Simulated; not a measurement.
## Be3B2: geometry relaxation (part 1 of 2)

Be3B2 (10 atoms in the cell), computed with DFT PBE, scalar-relativistic, plane waves, PAW, no spin polarisation.

The structure was made by a generator, so it may or may not be a known phase. Figures and captions count atoms from 1; the log counts them from 0 in places.

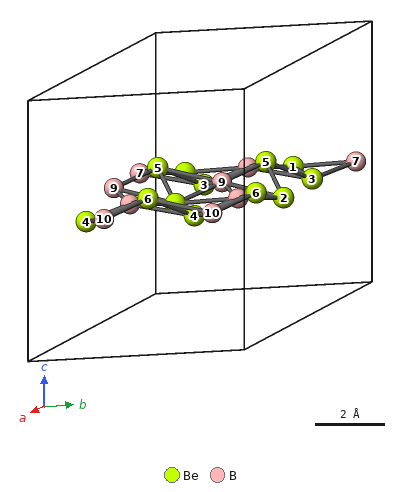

Figure 1. The starting structure (ball-and-stick view of the 1 × 2 repeat of the cell, with the vacuum cut short, seen slightly off an axis; atoms are numbered from 1 in the order of the input).

The input
```yaml
crystal:
  lattice:
    - [11.2053374477, -1.1063561865, 0.0]
    - [-1.640858528, 2.8434576749, 0.0]
    - [0.0, 0.0, 25.027774]
  atoms:
    - { symbol: Be, position: [0.0272663621, 0.3046984328, 0.2928456629] }
    - { symbol: Be, position: [0.5272714869, 0.804707772, 0.2928337328] }
    - { symbol: Be, position: [0.2427372946, 0.7353377761, 0.2927635976] }
    - { symbol: Be, position: [0.7427436367, 0.2353510383, 0.2927632208] }
    - { symbol: Be, position: [0.3282713255, 0.4063543303, 0.3221566398] }
    - { symbol: Be, position: [0.8282628862, 0.9063383186, 0.3221647578] }
    - { symbol: B, position: [0.1251855213, 0.0003024327, 0.3020071399] }
    - { symbol: B, position: [0.6251863599, 0.5003031724, 0.3020016467] }
    - { symbol: B, position: [0.4432040484, 0.136636548, 0.3090696364] }
    - { symbol: B, position: [0.9432044084, 0.6366368386, 0.3090800496] }
  periodic: [true, true, false]
basis:
  ecutwfc: 420
kpoints:
  mp_grid: { grid: [4, 14, 1] }
hamiltonian:
  xc: pbe
scf:
  occupations: { method: gaussian, width: 0.1 }
output:
  forces: true
  stress: true
  eigenvalues: true
  write_density: true
  write_potential: true
  elf: true
  volumetric_format: npy
relax:
  adjacent_minimum: "off"
  f_tol: 0.01
  max_steps: 80
  cell: { stress_2d_tol: 0.02 }
```

Run as:
```bash
dft run input.yaml --threads 1 --pin off --max-ram 2560MiB --backend cpu --events-out ev --progress --plain --runs-dir out
```

The program's output
```
Warning: the atoms were moved onto the symmetric positions of the space group found under crystal.symmetry.tolerance 1.0e-5 (fractional; no operation is sought that the atoms, as they stand in a round, miss by more than twice it, and no atom is moved by as much as it), and the run uses the moved positions. Before a round's move an operation carried an atom to 3.02e-4 Å from where it should land, the largest such distance. Atom 0 (counting from 0) moved farthest, by 1.51e-4 Å; the longest move in fractions of the cell, of whichever atom, is 0.99 of the tolerance, in 1 round. To run the atoms as typed, lower crystal.symmetry.tolerance until the operations that they miss are no longer found, or set crystal.symmetry.detect: false (a key that needs symmetry detection or time reversal refuses this as the deck is read). The positions used, in the order of the run's atom list: position: [0.027268924500000066, 0.3047031024, 0.29283969785]; position: [0.5272689245, 0.8047031024, 0.29283969785]; position: [0.24274046565, 0.7353444072, 0.2927634092]; position: [0.74274046565, 0.2353444072, 0.2927634092]; position: [0.32826710585, 0.40634632445, 0.3221606988]; position: [0.82826710585, 0.9063463244500001, 0.3221606988]; position: [0.12518594060000002, 0.0003028025500000024, 0.3020043933]; position: [0.6251859406, 0.50030280255, 0.3020043933]; position: [0.44320422839999996, 0.13663669329999995, 0.309074843]; position: [0.9432042284, 0.6366366933000001, 0.309074843];
Engine: dft, x86_64-unknown-linux-gnu
Pseudopotentials: kind: paw
Pseudopotential: Be, paw, valence charge 2, recommended cutoff 420 eV (normal), Be.paw
Pseudopotential: B, paw, valence charge 3, recommended cutoff 420 eV (normal), B.paw
Functional definition: PBE
  parameter kappa = 0.804
  parameter beta = 0.06672455060314922
  exchange = pbe_x(kappa = kappa, mu = beta*pi^2/3)
  correlation = pbe_c(beta = beta)
Crystal: 10 atoms, lattice volume = 751.998 Å³
Basis set: ecut = 420 eV, 14775 PW (Γ), exchange–correlation on 160×48×360 points (8 copies of the dense FFT grid, shifted against one another)
Bands: 22, of which v1, the nominal top of the filled ones, is band 12 counted from 1 (11 counted from 0)
Symmetry: 2 space group operations
Space group: P1 (ITA 1), of the structure as read, at distance tolerance 9.1e-5 Å
k-points: 30 of 56 (time reversal used)
Non-local potential: Be, projectors of the file, l = 0: 2, l = 1: 2, l = 2: 1
Non-local potential: B, projectors of the file, l = 0: 2, l = 1: 2, l = 2: 1
PAW form: soft (Blöchl's): semilocal exchange-correlation on the pseudo side does not see the compensation charge
PAW one-centre angular grid: Be, 110 points (default); XC on 64 Gauss nodes
PAW one-centre angular grid: B, 110 points (default); XC on 64 Gauss nodes
Initial density: superposition of atomic densities (neutral atoms: chi_scale 0, normalization atom), corrected by the library's trained network
Initial wavefunctions: pseudopotential atomic-orbital guess
Functional: x = pbe(κ = 0.804, μ = 0.2195149727645171), c = pbe(β = 0.06672455060314922)
SCF iter   1: F=—  HF=-1176.556192 eV  |F-HF|=—  |Δ(HF+E_count)|=         —  Δρ=1.74e-3  dr2=4.23e-2  ethr=1.77e-3  ⟨swp⟩=13.8  Hψ=6950  notcnv=0  defer=35
preconditioner: auto → LDOS  [metal: Δε(μ)=0.084 eV  Ē_g=8.520 eV  σ=0.100 eV  W_gap=0.44  n_scr=44 (ndim 8)  ℏωp=6.6 eV  f_vac=0.792  D(μ)=1.57/eV (n_scr^D=4)  β→1.0]
SCF iter   2: F=—  HF=-1176.556380 eV  |F-HF|=—  |Δ(HF+E_count)|=   1.89e-4  Δρ=6.12e-4  dr2=5.65e-3  ethr=1.76e-4  ⟨swp⟩=3.3  Hψ=1680  notcnv=0  defer=149
SCF iter   3: F=—  HF=-1176.555435 eV  |F-HF|=—  |Δ(HF+E_count)|=   9.46e-4  Δρ=1.25e-4  dr2=3.19e-4  ethr=2.36e-5  ⟨swp⟩=2.3  Hψ=930  notcnv=0  defer=149
SCF iter   4: F=—  HF=-1176.555413 eV  |F-HF|=—  |Δ(HF+E_count)|=   2.14e-5  Δρ=2.92e-5  dr2=2.36e-5  ethr=1.33e-6  ⟨swp⟩=3.4  Hψ=1147  notcnv=0  defer=149
SCF iter   5: F=—  HF=-1176.555427 eV  |F-HF|=—  |Δ(HF+E_count)|=   1.44e-5  Δρ=1.04e-5  dr2=1.77e-6  ethr=9.82e-8  ⟨swp⟩=2.9  Hψ=1066  notcnv=0  defer=148
iter 6 did not close the SCF: its close was put off until two iterations running show no level that it waits for move by more than its bar (scf_convergence_deferred on its scf_iter line)
SCF iter   6: F=-1176.555429 eV  HF=-1176.555428 eV  |F-HF|=4.15e-7  |Δ(HF+E_count)|=   9.97e-7  Δρ=2.70e-6  dr2=5.56e-8  ethr=4.17e-10  ⟨swp⟩=31.0  Hψ=9345  notcnv=0
iter 7 did not close the SCF: its close was put off until two iterations running show no level that it waits for move by more than its bar (scf_convergence_deferred on its scf_iter line)
SCF iter   7: F=-1176.555429 eV  HF=-1176.555429 eV  |F-HF|=4.36e-8  |Δ(HF+E_count)|=   3.89e-7  Δρ=5.47e-7  dr2=1.94e-9  ethr=2.32e-10  ⟨swp⟩=15.9  Hψ=5534  notcnv=0
SCF iter   8: F=-1176.555429 eV  HF=-1176.555429 eV  |F-HF|=1.14e-9  |Δ(HF+E_count)|=   4.30e-8  Δρ=6.72e-8  dr2=4.83e-11  ethr=8.09e-12  ⟨swp⟩=11.7  Hψ=4875  notcnv=0
SCF 1 converged in 8 iterations: F = -1176.555429 eV  dr2 = 4.83e-11
  greatest PAW one-centre occupation: 0.533 electrons in one spin orbital (limit 2), on the B atom at site 9 (counted from 0), in its partial waves of l = 0
relax step   1: F+E_penalty+E_count = -1176.55542890 eV  Δ(F+E_penalty+E_count) = +0.000e0 eV  max|allowed force component| = 2.359e-2 eV/Å  Δτ_max = 0.0000 Å  P = +0.036 N/m  Ω = 751.998 Å³  fix = [c, alpha, beta]  reactions: c +0.000 N/m; alpha +0.000, beta +0.000 N/m/rad  (8 SCF iters, dr2 threshold 1.00e-7 eV, accepted)
Crystal: 10 atoms, lattice volume = 752.461 Å³
Basis set: ecut = 420 eV, 14791 PW (Γ), exchange–correlation on 160×48×360 points (8 copies of the dense FFT grid, shifted against one another)
Initial density: handed on by an earlier stage of this run
Initial wavefunctions: those handed on with the density
iter 1 solved again at ethr=2.37e-7 eV; its pass at ethr=3.10e-3 eV (dr2=5.69e-5 eV) is discarded
SCF iter   1: F=—  HF=-1176.555715 eV  |F-HF|=—  |Δ(HF+E_count)|=         —  Δρ=7.38e-5  dr2=5.94e-5  ethr=2.37e-7  ⟨swp⟩=3.7  Hψ=3777  notcnv=0
preconditioner: auto → LDOS  [metal: Δε(μ)=0.054 eV  Ē_g=8.616 eV  σ=0.100 eV  W_gap=0.29  n_scr=44 (ndim 8)  ℏωp=6.6 eV  f_vac=0.782  D(μ)=1.73/eV (n_scr^D=4)  β→1.0]
SCF iter   2: F=—  HF=-1176.555686 eV  |F-HF|=—  |Δ(HF+E_count)|=   2.96e-5  Δρ=3.20e-5  dr2=1.65e-5  ethr=2.37e-7  ⟨swp⟩=2.0  Hψ=1002  notcnv=0
SCF iter   3: F=—  HF=-1176.555711 eV  |F-HF|=—  |Δ(HF+E_count)|=   2.50e-5  Δρ=6.14e-6  dr2=7.67e-7  ethr=6.87e-8  ⟨swp⟩=2.7  Hψ=1106  notcnv=0
SCF iter   4: F=—  HF=-1176.555711 eV  |F-HF|=—  |Δ(HF+E_count)|=   2.75e-7  Δρ=1.78e-6  dr2=1.04e-7  ethr=3.20e-9  ⟨swp⟩=3.2  Hψ=1290  notcnv=0
iter 5 did not close the SCF: its close was put off until two iterations running show no level that it waits for move by more than its bar (scf_convergence_deferred on its scf_iter line)
SCF iter   5: F=-1176.555711 eV  HF=-1176.555711 eV  |F-HF|=3.09e-8  |Δ(HF+E_count)|=   9.27e-8  Δρ=4.37e-7  dr2=2.75e-9  ethr=1.45e-10  ⟨swp⟩=18.6  Hψ=6395  notcnv=0
SCF iter   6: F=-1176.555711 eV  HF=-1176.555711 eV  |F-HF|=6.03e-9  |Δ(HF+E_count)|=   2.60e-8  Δρ=9.52e-8  dr2=1.49e-10  ethr=1.15e-11  ⟨swp⟩=10.2  Hψ=4755  notcnv=0
SCF 2 converged in 6 iterations: F = -1176.555711 eV  dr2 = 1.49e-10
relax step   2: F+E_penalty+E_count = -1176.55571102 eV  Δ(F+E_penalty+E_count) = -2.821e-4 eV  max|allowed force component| = 2.124e-2 eV/Å  Δτ_max = 0.0024 Å  P = +0.027 N/m  Ω = 752.461 Å³  energy of the carried Pulay correction = -4.196e-5 eV  fix = [c, alpha, beta]  reactions: c +0.000 N/m; alpha +0.000, beta +0.000 N/m/rad  (6 SCF iters, dr2 threshold 3.48e-8 eV, accepted)
Crystal: 10 atoms, lattice volume = 755.885 Å³
Basis set: ecut = 420 eV, 14847 PW (Γ), exchange–correlation on 160×48×360 points (8 copies of the dense FFT grid, shifted against one another)
iter 1 solved again at ethr=1.27e-5 eV; its pass at ethr=3.10e-3 eV (dr2=3.04e-3 eV) is discarded
SCF iter   1: F=—  HF=-1176.556626 eV  |F-HF|=—  |Δ(HF+E_count)|=         —  Δρ=5.42e-4  dr2=3.16e-3  ethr=1.27e-5  ⟨swp⟩=2.6  Hψ=4114  notcnv=0
preconditioner: auto → LDOS  [metal: Δε(μ)=0.049 eV  Ē_g=8.624 eV  σ=0.100 eV  W_gap=0.27  n_scr=44 (ndim 8)  ℏωp=6.6 eV  f_vac=0.784  D(μ)=1.85/eV (n_scr^D=4)  β→1.0]
SCF iter   2: F=—  HF=-1176.556524 eV  |F-HF|=—  |Δ(HF+E_count)|=   1.01e-4  Δρ=2.10e-4  dr2=7.61e-4  ethr=1.27e-5  ⟨swp⟩=2.1  Hψ=1169  notcnv=0
SCF iter   3: F=—  HF=-1176.556403 eV  |F-HF|=—  |Δ(HF+E_count)|=   1.22e-4  Δρ=4.86e-5  dr2=5.83e-5  ethr=3.17e-6  ⟨swp⟩=3.0  Hψ=1379  notcnv=0
SCF iter   4: F=—  HF=-1176.556350 eV  |F-HF|=—  |Δ(HF+E_count)|=   5.30e-5  Δρ=1.38e-5  dr2=3.95e-6  ethr=2.43e-7  ⟨swp⟩=2.7  Hψ=1065  notcnv=0
SCF iter   5: F=—  HF=-1176.556376 eV  |F-HF|=—  |Δ(HF+E_count)|=   2.60e-5  Δρ=2.84e-6  dr2=7.30e-8  ethr=1.65e-8  ⟨swp⟩=2.9  Hψ=1196  notcnv=0
iter 6 did not close the SCF: its close was put off until two iterations running show no level that it waits for move by more than its bar (scf_convergence_deferred on its scf_iter line)
SCF iter   6: F=-1176.556376 eV  HF=-1176.556376 eV  |F-HF|=7.38e-8  |Δ(HF+E_count)|=   5.94e-7  Δρ=6.30e-7  dr2=5.29e-9  ethr=1.17e-10  ⟨swp⟩=21.6  Hψ=7188  notcnv=0
iter 7 did not close the SCF: its close was put off until two iterations running show no level that it waits for move by more than its bar (scf_convergence_deferred on its scf_iter line)
SCF iter   7: F=-1176.556376 eV  HF=-1176.556376 eV  |F-HF|=5.03e-9  |Δ(HF+E_count)|=   7.11e-8  Δρ=1.10e-7  dr2=1.26e-10  ethr=2.21e-11  ⟨swp⟩=11.4  Hψ=4832  notcnv=0
SCF iter   8: F=-1176.556376 eV  HF=-1176.556376 eV  |F-HF|=1.75e-10  |Δ(HF+E_count)|=   4.91e-9  Δρ=1.83e-8  dr2=2.83e-12  ethr=1.00e-12  ⟨swp⟩=8.6  Hψ=4180  notcnv=0
SCF 3 converged in 8 iterations: F = -1176.556376 eV  dr2 = 2.83e-12
  greatest PAW one-centre occupation: 0.532 electrons in one spin orbital (limit 2), on the B atom at site 9 (counted from 0), in its partial waves of l = 0
relax step   3: F+E_penalty+E_count = -1176.55637630 eV  Δ(F+E_penalty+E_count) = -6.653e-4 eV  max|allowed force component| = 1.704e-2 eV/Å  Δτ_max = 0.0192 Å  P = -0.021 N/m  Ω = 755.885 Å³  energy of the carried Pulay correction = -3.514e-4 eV  fix = [c, alpha, beta]  reactions: c +0.000 N/m; alpha -0.000, beta +0.000 N/m/rad  (8 SCF iters, accepted)
Crystal: 10 atoms, lattice volume = 756.083 Å³
Basis set: ecut = 420 eV, 14855 PW (Γ), exchange–correlation on 160×48×360 points (8 copies of the dense FFT grid, shifted against one another)
iter 1 solved again at ethr=5.47e-7 eV; its pass at ethr=3.10e-3 eV (dr2=1.31e-4 eV) is discarded
SCF iter   1: F=—  HF=-1176.556404 eV  |F-HF|=—  |Δ(HF+E_count)|=         —  Δρ=1.01e-4  dr2=1.37e-4  ethr=5.47e-7  ⟨swp⟩=2.7  Hψ=3368  notcnv=0
preconditioner: auto → LDOS  [metal: Δε(μ)=0.051 eV  Ē_g=8.632 eV  σ=0.100 eV  W_gap=0.28  n_scr=44 (ndim 8)  ℏωp=6.6 eV  f_vac=0.783  D(μ)=1.87/eV (n_scr^D=4)  β→1.0]
SCF iter   2: F=—  HF=-1176.556374 eV  |F-HF|=—  |Δ(HF+E_count)|=   3.09e-5  Δρ=6.06e-5  dr2=5.85e-5  ethr=5.47e-7  ⟨swp⟩=2.1  Hψ=1051  notcnv=0
SCF iter   3: F=—  HF=-1176.556307 eV  |F-HF|=—  |Δ(HF+E_count)|=   6.67e-5  Δρ=5.06e-6  dr2=3.23e-7  ethr=2.44e-7  ⟨swp⟩=3.0  Hψ=1218  notcnv=0
SCF iter   4: F=—  HF=-1176.556330 eV  |F-HF|=—  |Δ(HF+E_count)|=   2.35e-5  Δρ=1.68e-6  dr2=7.86e-8  ethr=7.56e-11  ⟨swp⟩=19.9  Hψ=7198  notcnv=0
iter 5 did not close the SCF: its close was put off until two iterations running show no level that it waits for move by more than its bar (scf_convergence_deferred on its scf_iter line)
SCF iter   5: F=-1176.556330 eV  HF=-1176.556330 eV  |F-HF|=2.96e-8  |Δ(HF+E_count)|=   8.18e-8  Δρ=3.30e-7  dr2=7.66e-10  ethr=7.56e-11  ⟨swp⟩=12.9  Hψ=5269  notcnv=0
SCF iter   6: F=-1176.556330 eV  HF=-1176.556330 eV  |F-HF|=3.47e-9  |Δ(HF+E_count)|=   2.63e-8  Δρ=7.43e-8  dr2=5.38e-11  ethr=3.19e-12  ⟨swp⟩=9.7  Hψ=4528  notcnv=0
SCF 4 converged in 6 iterations: F = -1176.556330 eV  dr2 = 5.38e-11
relax step   4: F+E_penalty+E_count = -1176.55633040 eV  Δ(F+E_penalty+E_count) = +4.590e-5 eV  max|allowed force component| = 2.022e-2 eV/Å  Δτ_max = 0.0014 Å  P = -0.035 N/m  Ω = 756.083 Å³  energy of the carried Pulay correction = -3.693e-4 eV  fix = [c, alpha, beta]  (6 SCF iters, dr2 threshold 1.81e-8 eV, rejected (line search))
Crystal: 10 atoms, lattice volume = 755.862 Å³
iter 1 solved again at ethr=4.20e-7 eV; its pass at ethr=3.10e-3 eV (dr2=1.01e-4 eV) is discarded
SCF iter   1: F=—  HF=-1176.556507 eV  |F-HF|=—  |Δ(HF+E_count)|=         —  Δρ=8.58e-5  dr2=1.07e-4  ethr=4.20e-7  ⟨swp⟩=2.7  Hψ=3469  notcnv=0
preconditioner: auto → LDOS  [metal: Δε(μ)=0.044 eV  Ē_g=8.634 eV  σ=0.100 eV  W_gap=0.24  n_scr=44 (ndim 8)  ℏωp=6.6 eV  f_vac=0.783  D(μ)=1.88/eV (n_scr^D=4)  β→1.0]
SCF iter   2: F=—  HF=-1176.556482 eV  |F-HF|=—  |Δ(HF+E_count)|=   2.48e-5  Δρ=5.17e-5  dr2=4.41e-5  ethr=4.20e-7  ⟨swp⟩=2.1  Hψ=1034  notcnv=0
SCF iter   3: F=—  HF=-1176.556419 eV  |F-HF|=—  |Δ(HF+E_count)|=   6.25e-5  Δρ=5.23e-6  dr2=4.04e-7  ethr=1.84e-7  ⟨swp⟩=2.9  Hψ=1133  notcnv=0
SCF iter   4: F=—  HF=-1176.556446 eV  |F-HF|=—  |Δ(HF+E_count)|=   2.62e-5  Δρ=1.64e-6  dr2=8.49e-8  ethr=1.68e-9  ⟨swp⟩=3.0  Hψ=1267  notcnv=0
SCF iter   5: F=—  HF=-1176.556446 eV  |F-HF|=—  |Δ(HF+E_count)|=   8.13e-8  Δρ=3.36e-7  dr2=9.31e-10  ethr=3.54e-10  ⟨swp⟩=2.7  Hψ=1043  notcnv=0
SCF iter   6: F=—  HF=-1176.556446 eV  |F-HF|=—  |Δ(HF+E_count)|=   2.56e-8  Δρ=7.52e-8  dr2=6.60e-11  ethr=3.88e-12  ⟨swp⟩=3.4  Hψ=1366  notcnv=0
iter 7 did not close the SCF: its close was put off until two iterations running show no level that it waits for move by more than its bar (scf_convergence_deferred on its scf_iter line)
SCF iter   7: F=-1176.556446 eV  HF=-1176.556446 eV  |F-HF|=1.61e-10  |Δ(HF+E_count)|=   3.03e-9  Δρ=1.77e-8  dr2=3.16e-12  ethr=1.00e-12  ⟨swp⟩=13.8  Hψ=5021  notcnv=0
iter 8 did not close the SCF: its close was put off until two iterations running show no level that it waits for move by more than its bar (scf_convergence_deferred on its scf_iter line)
SCF iter   8: F=-1176.556446 eV  HF=-1176.556446 eV  |F-HF|=2.73e-12  |Δ(HF+E_count)|=  1.60e-10  Δρ=3.19e-9  dr2=1.35e-13  ethr=1.00e-12  ⟨swp⟩=6.0  Hψ=3205  notcnv=0
SCF iter   9: F=-1176.556446 eV  HF=-1176.556446 eV  |F-HF|=2.73e-12  |Δ(HF+E_count)|=  6.37e-12  Δρ=6.53e-10  dr2=5.10e-15  ethr=1.00e-12  ⟨swp⟩=4.0  Hψ=2526  notcnv=0
SCF 5 converged in 9 iterations: F = -1176.556446 eV  dr2 = 5.10e-15
relax step   5: F+E_penalty+E_count = -1176.55644568 eV  Δ(F+E_penalty+E_count) = -6.938e-5 eV  max|allowed force component| = 1.243e-2 eV/Å  Δτ_max = 0.0007 Å  P = -0.020 N/m  Ω = 755.862 Å³  energy of the carried Pulay correction = -3.494e-4 eV  fix = [c, alpha, beta]  reactions: c +0.000 N/m; alpha -0.000, beta +0.000 N/m/rad  (9 SCF iters, accepted)
Crystal: 10 atoms, lattice volume = 755.819 Å³
Basis set: ecut = 420 eV, 14843 PW (Γ), exchange–correlation on 160×48×360 points (8 copies of the dense FFT grid, shifted against one another)
iter 1 solved again at ethr=1.92e-7 eV; its pass at ethr=3.10e-3 eV (dr2=4.60e-5 eV) is discarded
SCF iter   1: F=—  HF=-1176.556580 eV  |F-HF|=—  |Δ(HF+E_count)|=         —  Δρ=8.50e-5  dr2=5.18e-5  ethr=1.92e-7  ⟨swp⟩=3.8  Hψ=3967  notcnv=0
preconditioner: auto → LDOS  [metal: Δε(μ)=0.049 eV  Ē_g=8.636 eV  σ=0.100 eV  W_gap=0.27  n_scr=44 (ndim 8)  ℏωp=6.6 eV  f_vac=0.783  D(μ)=1.91/eV (n_scr^D=4)  β→1.0]
SCF iter   2: F=—  HF=-1176.556522 eV  |F-HF|=—  |Δ(HF+E_count)|=   5.81e-5  Δρ=2.01e-5  dr2=4.62e-6  ethr=1.92e-7  ⟨swp⟩=2.0  Hψ=1019  notcnv=0
SCF iter   3: F=—  HF=-1176.556550 eV  |F-HF|=—  |Δ(HF+E_count)|=   2.83e-5  Δρ=3.92e-6  dr2=2.52e-7  ethr=1.93e-8  ⟨swp⟩=3.1  Hψ=1160  notcnv=0
SCF iter   4: F=—  HF=-1176.556550 eV  |F-HF|=—  |Δ(HF+E_count)|=   3.00e-7  Δρ=1.27e-6  dr2=4.51e-8  ethr=1.05e-9  ⟨swp⟩=2.9  Hψ=1226  notcnv=0
iter 5 did not close the SCF: its close was put off until two iterations running show no level that it waits for move by more than its bar (scf_convergence_deferred on its scf_iter line)
SCF iter   5: F=-1176.556550 eV  HF=-1176.556550 eV  |F-HF|=1.10e-8  |Δ(HF+E_count)|=   7.17e-8  Δρ=2.97e-7  dr2=2.06e-9  ethr=4.02e-11  ⟨swp⟩=18.4  Hψ=6363  notcnv=0
iter 6 did not close the SCF: its close was put off until two iterations running show no level that it waits for move by more than its bar (scf_convergence_deferred on its scf_iter line)
SCF iter   6: F=-1176.556550 eV  HF=-1176.556550 eV  |F-HF|=2.42e-9  |Δ(HF+E_count)|=   9.61e-9  Δρ=7.14e-8  dr2=8.41e-11  ethr=8.58e-12  ⟨swp⟩=9.0  Hψ=4418  notcnv=0
SCF iter   7: F=-1176.556550 eV  HF=-1176.556550 eV  |F-HF|=1.45e-10  |Δ(HF+E_count)|=   2.31e-9  Δρ=1.91e-8  dr2=6.32e-12  ethr=1.00e-12  ⟨swp⟩=7.9  Hψ=4135  notcnv=0
SCF 6 converged in 7 iterations: F = -1176.556550 eV  dr2 = 6.32e-12
relax step   6: F+E_penalty+E_count = -1176.55655028 eV  Δ(F+E_penalty+E_count) = -1.046e-4 eV  max|allowed force component| = 3.800e-3 eV/Å  Δτ_max = 0.0037 Å  P = +0.003 N/m  Ω = 755.819 Å³  energy of the carried Pulay correction = -3.455e-4 eV  fix = [c, alpha, beta]  reactions: c +0.000 N/m; alpha +0.000, beta +0.000 N/m/rad  (7 SCF iters, accepted)
Initial wavefunctions: pseudopotential atomic-orbital guess (no wavefunctions were taken with the density)
iter 1 solved again at ethr=3.19e-7 eV; its pass at ethr=3.10e-3 eV (dr2=7.66e-5 eV) is discarded
SCF iter   1: F=—  HF=-1176.556925 eV  |F-HF|=—  |Δ(HF+E_count)|=         —  Δρ=3.85e-6  dr2=1.14e-8  ethr=3.19e-7  ⟨swp⟩=5.3  Hψ=9756  notcnv=0
eigensolver tolerance schedule: the retry pair's looser diagonalisation over-reported the residual by 6731.26 of it (diagonalisation noise at 2.26 of the residual, at the tolerance the schedule requests for it); recorded, not acted on — ethr = c·dr2/N_el stays at c = 1.0e-1
preconditioner: auto → LDOS  [metal: Δε(μ)=0.048 eV  Ē_g=8.634 eV  σ=0.100 eV  W_gap=0.27  n_scr=44 (ndim 8)  ℏωp=6.6 eV  f_vac=0.783  D(μ)=1.91/eV (n_scr^D=4)  β→1.0]
SCF iter   2: F=—  HF=-1176.556905 eV  |F-HF|=—  |Δ(HF+E_count)|=   2.05e-5  Δρ=5.36e-7  dr2=2.18e-9  ethr=4.74e-11  ⟨swp⟩=5.0  Hψ=1989  notcnv=0
SCF iter   3: F=—  HF=-1176.556905 eV  |F-HF|=—  |Δ(HF+E_count)|=   1.62e-8  Δρ=1.37e-7  dr2=2.76e-10  ethr=9.08e-12  ⟨swp⟩=2.6  Hψ=1154  notcnv=0
SCF iter   4: F=—  HF=-1176.556905 eV  |F-HF|=—  |Δ(HF+E_count)|=   2.15e-8  Δρ=3.35e-8  dr2=2.38e-11  ethr=1.15e-12  ⟨swp⟩=2.9  Hψ=1166  notcnv=0
SCF iter   5: F=-1176.556905 eV  HF=-1176.556905 eV  |F-HF|=6.28e-11  |Δ(HF+E_count)|=  7.89e-10  Δρ=1.25e-8  dr2=2.74e-12  ethr=1.00e-12  ⟨swp⟩=19.9  Hψ=5205  notcnv=0
SCF 7 converged in 5 iterations: F = -1176.556905 eV  dr2 = 2.74e-12
relax step   7: F+E_penalty+E_count = -1176.55690470 eV  Δ(F+E_penalty+E_count) = -3.544e-4 eV  max|allowed force component| = 3.825e-3 eV/Å  Δτ_max = 0.0000 Å  P = +0.004 N/m  Ω = 755.819 Å³  fix = [c, alpha, beta]  reactions: c +0.000 N/m; alpha +0.000, beta +0.000 N/m/rad  stress off target by 6.34e-3 N/m on what of the cell is left free  SCF on the basis re-selected at this cell (its energy is not comparable with the rows above)  (5 SCF iters)
```

The PBE cell relaxation behind this (10 atoms in its input) took 4 min of wall time on one thread of Intel Xeon 6975P-C (Granite Rapids), with a peak memory of 1.1 GiB. The host was shared with other jobs. The program was a development build.
